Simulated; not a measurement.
## Single-point calculation, with input and output: Si

Si (Fd-3m, 2 atoms in the cell), computed with DFT PBE, scalar-relativistic, plane waves, PAW, no spin polarisation.

The structure derives from a Materials Project entry.

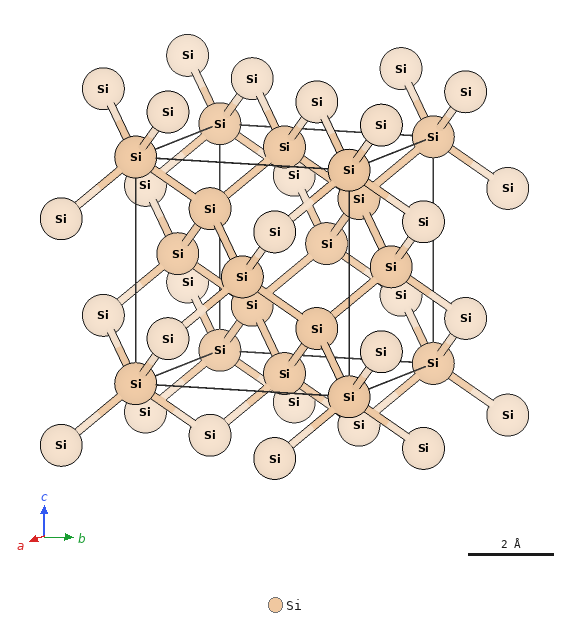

Fig. 1: The structure as given in the input (ball-and-stick view of the cell 4 times as large as that of the calculation, set on its symmetry axes, seen slightly off an axis; neighbours outside the cell are drawn fainter). Near neighbours in the crystal (not all of them lie inside the picture): Si has 4 Si at 2.36 Å.

## Key numbers

| quantity | value |
| --- | --- |
| outcome | converged |
| space group (tolerance 0.01 Å) | Fd-3m (227) |
| electrons treated | 8 |
| free energy | −1271.5940 eV |
| Fermi energy | 6.516 eV |
| gap on the k-point mesh | 0.72 eV |
| pressure | 1.41 GPa |
| largest force (length of the vector) | under 0.001 eV/Å |
| hardware | 8 threads of Arm Neoverse V1, 24 GiB of memory available, shared host |
| wall time | 0.78 s (CPU time 1.4 s) |
| peak memory | 0.27 GiB |

## The input
```yaml
crystal:
  lattice:
    - [0.0, 2.7218511865, 2.7218511865]
    - [2.7218511865, 0.0, 2.7218511865]
    - [2.7218511865, 2.7218511865, 0.0]
  atoms:
    - { symbol: Si, position: [0.25, 0.25, 0.25] }
    - { symbol: Si, position: [0.0, 0.0, 0.0] }
basis:
  ecutwfc: 420
kpoints:
  mp_grid: { grid: [6, 6, 6] }
hamiltonian:
  xc: pbe
scf:
  occupations: { method: gaussian, width: 0.1 }
output:
  forces: true
  stress: true
  eigenvalues: true
```

Run as:
```bash
dft run input.yaml --threads 8 --pin off --max-ram 16384MiB --backend cpu --events-out ev --progress --plain --runs-dir out
```

## What the program printed
```
Engine: dft, aarch64-unknown-linux-gnu
Pseudopotentials: kind: paw
Pseudopotential: Si, paw, valence charge 4, recommended cutoff 420 eV (normal), Si.paw
Functional definition: PBE
  parameter kappa = 0.804
  parameter beta = 0.06672455060314922
  exchange = pbe_x(kappa = kappa, mu = beta*pi^2/3)
  correlation = pbe_c(beta = beta)
Crystal: 2 atoms, lattice volume = 40.330 Å³
Basis set: ecut = 420 eV, 749 PW (Γ), exchange–correlation on 54×54×54 points (8 copies of the dense FFT grid, shifted against one another)
Bands: 8, of which v1, the nominal top of the filled ones, is band 4 counted from 1 (3 counted from 0)
Symmetry: 48 space group operations
Space group: Fd-3m (ITA 227), of the structure as read, at distance tolerance 3.4e-5 Å
k-points: 16 of 216
Non-local potential: Si, projectors of the file, l = 0: 2, l = 1: 2, l = 2: 2
PAW form: soft (Blöchl's): semilocal exchange-correlation on the pseudo side does not see the compensation charge
PAW one-centre angular grid: Si, 110 points (default); XC on 64 Gauss nodes
Initial density: superposition of atomic densities (neutral atoms: chi_scale 0, normalization atom), corrected by the library's trained network
Initial wavefunctions: pseudopotential atomic-orbital guess
Functional: x = pbe(κ = 0.804, μ = 0.2195149727645171), c = pbe(β = 0.06672455060314922)
SCF iter   1: F=—  HF=-1271.593688 eV  |F-HF|=—  |Δ(HF+E_count)|=         —  Δρ=8.99e-4  dr2=1.64e-4  ethr=1.77e-3  ⟨swp⟩=5.5  Hψ=1085  notcnv=0
preconditioner: auto → none  [insulator: Δε(μ)=0.723 eV  Ē_g=9.446 eV  σ=0.100 eV  W_gap=1.00  n_scr=8 (ndim 8)  ℏωp=16.5 eV  f_vac=0.000  D(μ)=0.00/eV (n_scr^D=0)  ε∞_Penn≈4.1]
SCF iter   2: F=—  HF=-1271.594000 eV  |F-HF|=—  |Δ(HF+E_count)|=   3.12e-4  Δρ=3.98e-4  dr2=3.17e-5  ethr=2.04e-6  ⟨swp⟩=2.2  Hψ=322  notcnv=0
SCF iter   3: F=—  HF=-1271.594044 eV  |F-HF|=—  |Δ(HF+E_count)|=   4.45e-5  Δρ=7.69e-5  dr2=1.72e-6  ethr=3.97e-7  ⟨swp⟩=2.1  Hψ=190  notcnv=0
SCF iter   4: F=—  HF=-1271.594045 eV  |F-HF|=—  |Δ(HF+E_count)|=   4.14e-7  Δρ=3.26e-5  dr2=3.17e-7  ethr=2.15e-8  ⟨swp⟩=1.0  Hψ=128  notcnv=0
iter 5 did not close the SCF: its close was put off for the readings that it lacked (scf_convergence_deferred on its scf_iter line)
SCF iter   5: F=-1271.594045 eV  HF=-1271.594045 eV  |F-HF|=7.14e-10  |Δ(HF+E_count)|=   9.29e-8  Δρ=1.14e-6  dr2=2.80e-10  ethr=3.97e-9  ⟨swp⟩=2.4  Hψ=196  notcnv=0
SCF iter   6: F=-1271.594045 eV  HF=-1271.594045 eV  |F-HF|=9.09e-13  |Δ(HF+E_count)|=  8.74e-10  Δρ=9.10e-8  dr2=2.01e-12  ethr=3.50e-12  ⟨swp⟩=1.0  Hψ=384  notcnv=0
SCF 1 converged in 6 iterations: F = -1271.594045 eV  dr2 = 2.01e-12
  greatest PAW one-centre occupation: 0.632 electrons in one spin orbital (limit 2), on the Si atom at site 1 (counted from 0), in its partial waves of l = 0
SCF converged after 6 iterations
Free energy (F): -1271.594045 eV
Harris-Foulkes:  -1271.594045 eV  (|F-HF|=9.09e-13)
Internal energy: -1271.594045 eV  (E = F + TS)
E sigma→0 (E₀):  -1271.594045 eV
Fermi energy:    6.515569 eV
--- Per-component energies (eV) ---
  E_band       = 8.967043
  E_kinetic    = 80.715014
  E_local      = -55.345528  (includes V_loc(G=0)·N_el)
  E_nonlocal   = 51.908520
  E_hartree    = 15.060539
  E_xc         = -110.337584
  E_vxc        = -93.440099  (∫ρ·V_xc dr)
  E_paw        = -1025.609057  (= ΣΔE_a)
  E_vpaw       = -4.991959  (= ΣTr[D̂ρ^β])
  E_aug_tail   = 0.000012  (compensation charges beyond the density's cutoff)
  E_ewald      = -227.985960
  E_smearing   = -0.000000  (= −TS)
  E_closure    = 0.000000  (closes the sum)
  Σ components = -1271.594045   (vs F -1271.594045, Δ=0.00e0)
--- Forces (eV/Å), atoms counted from 1 ---
  atom   1  Si    -0.00000000     0.00000000    -0.00000000
  atom   2  Si    -0.00000000    -0.00000000     0.00000000
  max |Σ_I F_I| component: 1.67e-16 eV/Å
--- Stress (GPa, compression-positive) ---
        1.405458      -0.000000       0.000000
       -0.000000       1.405458      -0.000000
       -0.000000       0.000000       1.405458
  P = ⅓ Tr σ = 1.4055 GPa (14.055 kbar)
--- Band table (eV; the first three rows and the last of 16) ---
  k-point 0: bands = ["-5.7515", "6.1624", "6.1624", "6.1624", "8.7170", "8.7170", "8.7170", "9.4446"]
  k-point 1: bands = ["-5.3924", "3.7862", "5.7145", "5.7145", "8.4864", "9.3608", "9.3608", "11.5520"]
  k-point 2: bands = ["-4.3836", "0.8487", "5.1669", "5.1669", "7.8969", "9.6623", "9.6623", "13.9963"]
  k-point 15: bands = ["-1.5149", "-1.5149", "2.5448", "2.5448", "8.9080", "8.9080", "12.8946", "12.8946"]
```
